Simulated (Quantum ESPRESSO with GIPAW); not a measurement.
# NOF: ¹⁹F shift tensor and powder pattern

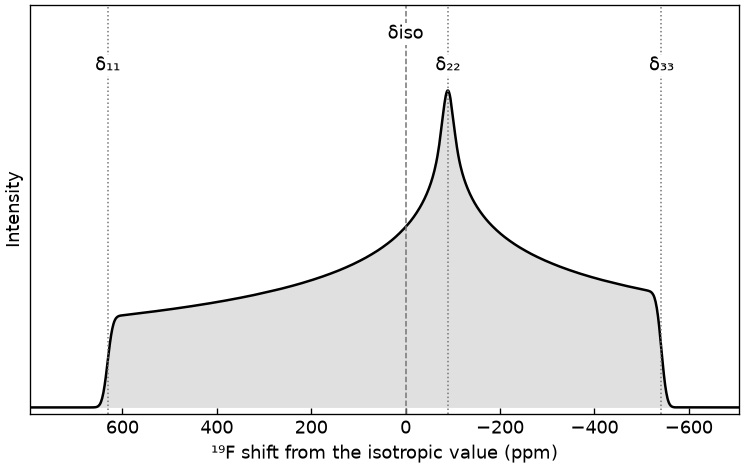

NOF in the orthorhombic space group P2₁2₁2₁. GIPAW with PBEsol, as programmed for Quantum ESPRESSO, gave the shielding tensors, after the atoms had been relaxed in the given cell. The plot shows what the F site would give in a powder that doesn't spin, from the shielding tensor alone; couplings to other nuclei are left out, and 21 ppm of broadening is added. No reference line is used, so all values count from the isotropic shift.

Each F atom has one N at 1.64 Å. The pattern begins at δ₁₁ = 631.4 ppm, peaks at δ₂₂ = −89.4 ppm and ends at δ₃₃ = −542.0 ppm: the shifts with the field along each of the tensor's own axes. The span is 1173.4 ppm. Fast spinning at the magic angle would gather all this into one line at zero, the mean of the three. Whether NOF takes this structure at room conditions isn't tested here.

Values given without a source come from calculations.

Measured cost of this study's runs, whether or not they are used above (PBEsol, NOF, 12 atoms, k-mesh 6×5×3, cutoff 55 Ry), all on 4 MPI ranks of Arm Neoverse V2, shared host:

| program | run | wall time |
| --- | --- | --- |
| Quantum ESPRESSO's pw.x | SCF | 2.8 min |
| Quantum ESPRESSO's gipaw.x | NMR shieldings | 16 min |

Each time is that of one step. Some steps read the files of earlier runs, which need not all be listed here.

[This study's Quantum ESPRESSO runs used a patched development version (8.0dev).]
